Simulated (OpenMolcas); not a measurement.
# One shape, several levels: AlCl (SMILES [Al][Cl])

Aim: a comparison of 3 runs (MP2/STO-3G, ACPF/STO-3G, CISD/STO-3G) of AlCl. 

The results are computed with OpenMolcas 26.06.

**Experimental background.**

For the free AlCl molecule, ultraviolet absorption in laser-ablated gas cooled by helium puts the A¹Π(v′=0) ← X¹Σ⁺(v=0) Q branch of Al³⁵Cl, a peak of overlapping lines, at 38237.4877 ± 0.0005 cm⁻¹ [1]. Laser-induced fluorescence in a cryogenic buffer-gas beam used the same Q transitions, at a nominal wavelength of 261.5 nm [2]. A Dunham fit to the absorption data, which cover only the 0–0 and 1–1 bands, gives a minimum-to-minimum energy Tₑ of 38253.22 ± 0.02 cm⁻¹ [1]. The Q-branch peak lies about 16 cm⁻¹ below this, chiefly because the zero-point energy is smaller in the A state.

For the A state, the fit gives harmonic frequencies ωₑ of 452.54 ± 0.05 cm⁻¹ (Al³⁵Cl) and 447.19 ± 0.05 cm⁻¹ (Al³⁷Cl) [1]; anharmonicity puts the fundamentals about 11 cm⁻¹ lower. The rotational constants Bₑ are 0.24535 ± 0.00002 and 0.23958 ± 0.00002 cm⁻¹, respectively [1]. The equilibrium bond length is reported as 2.1220 Å [1], but Bₑ implies a bond about 0.002 Å longer, so the third decimal is doubtful.

For the a³Π₁ state, two experimental Tₑ values quoted from earlier work are 24593.84 and 24855.46 cm⁻¹ [1]. Their difference is close to the zero-point energy of the triplet state, so the higher value may refer to its v=0 level, counted from the ground-state minimum, rather than to its own minimum. The same two experiments give a³Π₁–a³Π₀ splittings of 65.84 and 62.36 cm⁻¹, and a³Π₂–a³Π₁ splittings of 64.16 and 64.29 cm⁻¹ [1]; the spread is thus much larger for the lower interval.

Sources

[1] "Spectroscopy on the $A^1\Pi \leftarrow X^1\Sigma^+$ Transition of Buffer-Gas Cooled AlCl" (2021, arXiv:2105.01211)
[2] "Low Duty Cycle Pulsed UV Technique for Spectroscopy of Aluminum Monochloride" (2024, arXiv:2406.03483)

This is context; the session makes no direct comparison.

## (1) The system as given

AlCl: 2 atoms, total charge 0, spin state singlet. As SMILES, `[Al][Cl]`. The Al1–Cl2 distance was set to 2.663 Å, away from the relaxed value.

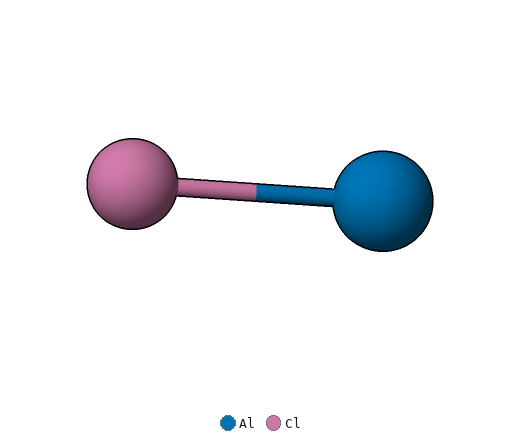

The structure, seen from a chosen angle (aluminium blue, chlorine pink).

## (2) The energy at MP2/STO-3G (run 1)

The input, input.xyz:

```xyz
2

Al     0.000000     0.000000    -0.532487
Cl     0.000000     0.000000     2.130113
```

The input, mol.input:

```
&GATEWAY
  BASLIB
  $CurrDir
  COORD
  input.xyz
  BASIS
  STO-3G
  GROUP
  NoSym

&SEWARD

&SCF
  THRESHOLDS
  1e-10 1e-07 1e-07 1e-05
  PRORBITALS
  1 1

&MBPT2
  FROZEN
  10
```

The basis set STO-3G is read from a file made from the Basis Set Exchange's data (not shown).

Command:

```console
$ export MOLCAS_MEM=1860
$ pymolcas mol.input > mol.log
```

The program printed:

```text
--- Start Module: gateway ---
[...]
--- Stop Module: gateway /rc=_RC_ALL_IS_WELL_ ---
[...]
      Basis functions           18
[...]
--- Start Module: scf ---
[...]
       Convergence after   9 Iterations
[...]
::    Total SCF energy                               -693.6149994462
[...]
      Total spin, S                                     0.0000000000
[...]
      Total electronic charge=   30.000000
      Total            charge=   -0.000000
[...]
      Dipole Moment (debye):
      Origin of the operator (angstrom)=    0.0000    0.0000    0.9705
                   X=  3.4122E-17               Y= -5.2347E-16               Z= -8.2332E+00           Total=  8.2332E+00
      Quadrupole Moment (debye*angstrom):
[...]
--- Stop Module: scf /rc=_RC_ALL_IS_WELL_ ---
--- Start Module: mbpt2 ---
[...]
WARNING!
Default frozen orbitals as non valence orbitals is overwritten by user input.
Default values:   7
[...]
       Reference weight ( Cref**2 )         =        0.98047
::    Total MBPT2 energy                             -693.6393564661
[...]
      Total MBPT2 calculations                           0.03      0.03
--- Stop Module: mbpt2 /rc=_RC_ALL_IS_WELL_ ---
[...]
```

It took 1.6 s on 1 thread of Arm Neoverse V1, shared host; peak memory 0.37 GiB.

## (3) A single-point energy at ACPF/STO-3G (run 2)

input.xyz is that of step 2.

The input, mol.inp:

```
&GATEWAY
BasLib = $CurrDir
Coord = input.xyz
Basis = STO-3G
Group = NoSym
&SEWARD
&SCF
Thresholds = 1e-10 1e-07 1e-07 1e-05
PrOrbitals = 1 1
&MOTRA
Frozen = 10
&GUGA
Electrons = 10
Spin = 1
Inactive = 5
Active = 0
CIAll = 1
&CPF
ACPF
```

The basis set STO-3G is read from a file made from the Basis Set Exchange's data (not shown).

Command:

```console
$ export MOLCAS_MEM=1860
$ pymolcas mol.inp > mol.log
```

The program printed:

```text
--- Start Module: gateway ---
[...]
--- Stop Module: gateway /rc=_RC_ALL_IS_WELL_ ---
[...]
      Basis functions           18
[...]
       Convergence after   9 Iterations
[...]
::    Total SCF energy                               -693.6149994462
[...]
      Total spin, S                                     0.0000000000
[...]
      *** WARNING: Default frozen orbitals is overwritten by user input.
      *** Default values:   7
[...]
--- Start Module: guga ---
[...]
--- Stop Module: guga /rc=_RC_ALL_IS_WELL_ ---
--- Start Module: cpf ---
[...]
      Active orbitals                            0       0
[...]
      Spin quantum number                      0.0
[...]
     FINAL ACPF ENERGY        -693.65518941
     FINAL CORRELATION ENERGY   -0.04018997  REFERENCE ENERGY    -693.61499945
[...]
      Title:  ACPF natural orbitals
[...]
      Total electronic charge=   30.000000
      Total            charge=   -0.000000
[...]
      Dipole Moment (debye):
      Origin of the operator (angstrom)=    0.0000    0.0000    0.9705
                   X=  4.6385E-17               Y= -4.1341E-16               Z= -8.0781E+00           Total=  8.0781E+00
      Quadrupole Moment (debye*angstrom):
[...]
--- Stop Module: cpf /rc=_RC_ALL_IS_WELL_ ---
[...]
```

Run time: 1.6 s. Hardware: 1 thread of Arm Neoverse V1, shared host; peak memory 0.37 GiB.

## (4) The energy at CISD/STO-3G (run 3)

input.xyz is that of step 3.

The input, mol.input:

```
&GATEWAY
BASLIB=$CurrDir
COORD=input.xyz
BASIS=STO-3G
GROUP=NoSym
&SEWARD
&SCF
THRESHOLDS=1e-10 1e-07 1e-07 1e-05
PRORBITALS=1 1
&MOTRA
FROZEN=10
&GUGA
ELECTRONS=10
SPIN=1
INACTIVE=5
ACTIVE=0
CIALL=1
&CPF
SDCI
```

The basis set STO-3G is read from a file made from the Basis Set Exchange's data (not shown).

Command:

```console
$ export MOLCAS_MEM=1860
$ pymolcas mol.input > mol.log
```

The program printed:

```text
--- Start Module: gateway ---
[...]
--- Stop Module: gateway /rc=_RC_ALL_IS_WELL_ ---
[...]
      Basis functions           18
[...]
       Convergence after   9 Iterations
[...]
::    Total SCF energy                               -693.6149994462
[...]
      Total spin, S                                     0.0000000000
[...]
      *** WARNING: Default frozen orbitals is overwritten by user input.
      *** Default values:   7
[...]
--- Start Module: guga ---
[...]
--- Stop Module: guga /rc=_RC_ALL_IS_WELL_ ---
--- Start Module: cpf ---
[...]
      Active orbitals                            0       0
[...]
      Spin quantum number                      0.0
[...]
     FINAL CI ENERGY          -693.65351098
     FINAL CORRELATION ENERGY   -0.03851154  REFERENCE ENERGY    -693.61499945
[...]
     REL. CI ENERGY           -693.65351098
[...]
      Total electronic charge=   30.000000
      Total            charge=   -0.000000
[...]
      Dipole Moment (debye):
      Origin of the operator (angstrom)=    0.0000    0.0000    0.9705
                   X=  4.3635E-17               Y= -4.3021E-16               Z= -8.1002E+00           Total=  8.1002E+00
      Quadrupole Moment (debye*angstrom):
[...]
--- Stop Module: cpf /rc=_RC_ALL_IS_WELL_ ---
[...]
```

Wall time 1.7 s (1 thread of Arm Neoverse V1, shared host); peak memory 0.37 GiB.

## (5) All runs side by side

```csv
run,level,energy (Eh),dipole moment (D) of the reference,HOMO energy (eV),LUMO energy (eV),wall time
1,MP2/STO-3G,-693.639356,8.23,-5.84,7.17,1.6 s
2,ACPF/STO-3G,-693.655189,8.23,-5.84,7.17,1.6 s
3,CISD/STO-3G,-693.653511,8.23,-5.84,7.17,1.7 s
```

## (6) Outcome

```
                                           quantity          value
                                run 3: total energy  -693.65351 Eh
          run 3: dipole moment (mean-field density)         8.23 D
         run 3: HOMO energy (Hartree–Fock orbitals)       -5.84 eV
         run 3: LUMO energy (Hartree–Fock orbitals)        7.17 eV
       run 3: HOMO–LUMO gap (Hartree–Fock orbitals)       13.01 eV
run 3: correlation energy (10 core orbitals frozen)      -38.5 mEh
```

In words: In runs 1, 2, 3 the basis is minimal, so the values are rough. All runs together took 4.9 s, the longest 1.7 s.
